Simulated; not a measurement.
# Band structure of CdS

Greenockite (CdS), hexagonal, space group P6₃mc (No. 186); a = 4.165 Å and c = 6.767 Å. The plot shows bands computed with r²SCAN (a plane-wave cutoff of 500 eV and 6 × 6 × 4 k-points). Dots are the computed points. Zero is the top of the valence band.

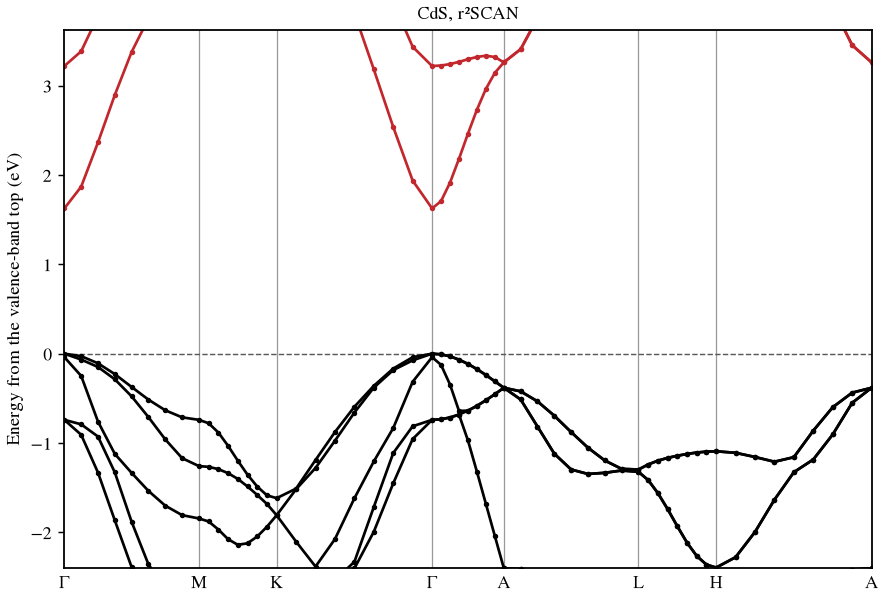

Both band edges lie at Γ on this path. The smallest gap on the path, 1.63 eV, is a vertical one to within 0.01 eV. Spin–orbit coupling isn't included.

| point | highest filled (eV) | lowest empty (eV) | difference (eV) |
| --- | --- | --- | --- |
| Γ | 0.00 | 1.63 | 1.63 |
| M | −0.74 | 4.14 | 4.88 |
| K | −1.62 | 4.96 | 6.58 |
| A | −0.38 | 3.26 | 3.64 |
| L | −1.30 | 3.88 | 5.17 |
| H | −1.09 | 4.85 | 5.94 |

Some of these levels lie outside the frame of the plot.

Cost of the run (SCF, dense-mesh levels and bands, from a saved state, r2SCAN, CdS, 4 atoms, k-mesh 6×6×4, cutoff 500 eV, dense mesh 12×12×6): 21 s of wall time on 4 threads of Arm Neoverse V1, shared host. The earlier runs whose files it reads are not counted.
